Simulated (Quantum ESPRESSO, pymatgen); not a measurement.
# Which functional gets the lattice constants of LaPd₃ right?

LaPd₃ in the cubic space group Pm3̄m; a = 4.228 Å, as measured (Journal of Applied Physics 53, 2122 (1982)). The cell and the atoms were relaxed at zero pressure with six functionals in Quantum ESPRESSO.

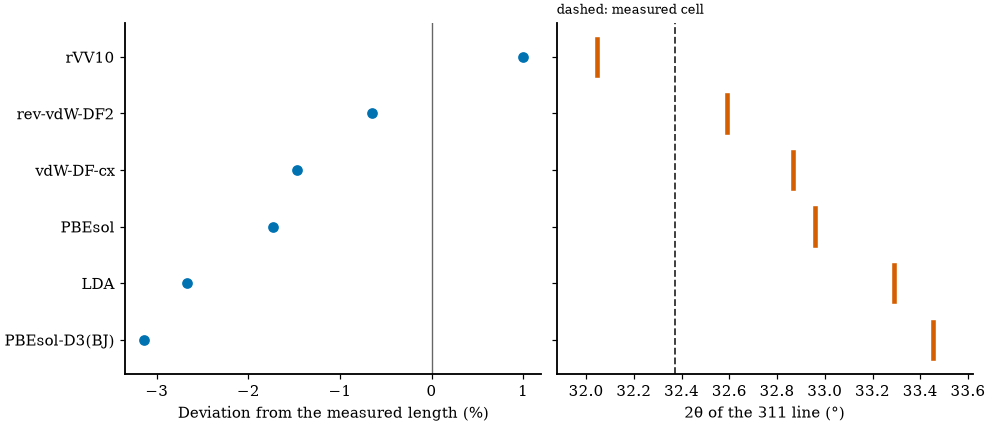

rev-vdW-DF2 comes closest to the measured volume (−2.0 %); PBEsol-D3(BJ) gives the smallest cell (−9.1 %) and rVV10 the largest (+3.0 %). The dispersion correction in PBEsol-D3(BJ) makes the cell's volume 4.2 % smaller than with PBEsol alone. In a powder pattern that matters: with Mo Kα radiation (0.7107 Å) the (311) line stands at 32.37° for the measured cell and between 32.05° and 33.45° for the computed ones, a smaller cell giving the larger angle. The computed cells leave out thermal expansion and zero-point motion, which usually make a real cell slightly larger; the temperature of the measurement isn't recorded.

| functional | a (Å) | volume (%) |
| --- | --- | --- |
| measured | 4.228 |  |
| PBEsol-D3(BJ) | 4.095 | −9.1 |
| LDA | 4.115 | −7.8 |
| PBEsol | 4.155 | −5.1 |
| vdW-DF-cx | 4.166 | −4.3 |
| rev-vdW-DF2 | 4.200 | −2.0 |
| rVV10 | 4.270 | +3.0 |

Wall times of the underlying runs (LaPd3), on shared hosts:

| program | run | level | atoms | k-mesh | cutoff | hardware | wall time |
| --- | --- | --- | --- | --- | --- | --- | --- |
| pymatgen | X-ray powder pattern | – | – | – | – | 4 threads of Arm Neoverse V1 | 1.9 s |
| Quantum ESPRESSO's pw.x | cell relaxation | PBEsol | 4 | 8×8×8 | 544.2 eV | 4 MPI ranks of Intel Xeon at 2.70GHz | 2.3 min |
| Quantum ESPRESSO's pw.x | cell relaxation | LDA | 4 | 8×8×8 | 544.2 eV | 4 MPI ranks of Intel Xeon at 2.70GHz | 2 min |
| Quantum ESPRESSO's pw.x | cell relaxation | PBEsol-D3(BJ) | 4 | 8×8×8 | 544.2 eV | 4 MPI ranks of Intel Xeon at 2.70GHz | 2 min |
| Quantum ESPRESSO's pw.x | cell relaxation | vdW-DF-cx | 4 | 8×8×8 | 544.2 eV | 4 MPI ranks of Intel Xeon at 2.70GHz | 2.2 min |
| Quantum ESPRESSO's pw.x | cell relaxation | rVV10 | 4 | 8×8×8 | 544.2 eV | 4 MPI ranks of Intel Xeon at 2.70GHz | 2.3 min |
| Quantum ESPRESSO's pw.x | cell relaxation | rev-vdW-DF2 | 4 | 8×8×8 | 544.2 eV | 4 MPI ranks of Intel Xeon at 2.70GHz | 2.5 min |

[This study's Quantum ESPRESSO runs used version 7.5.]
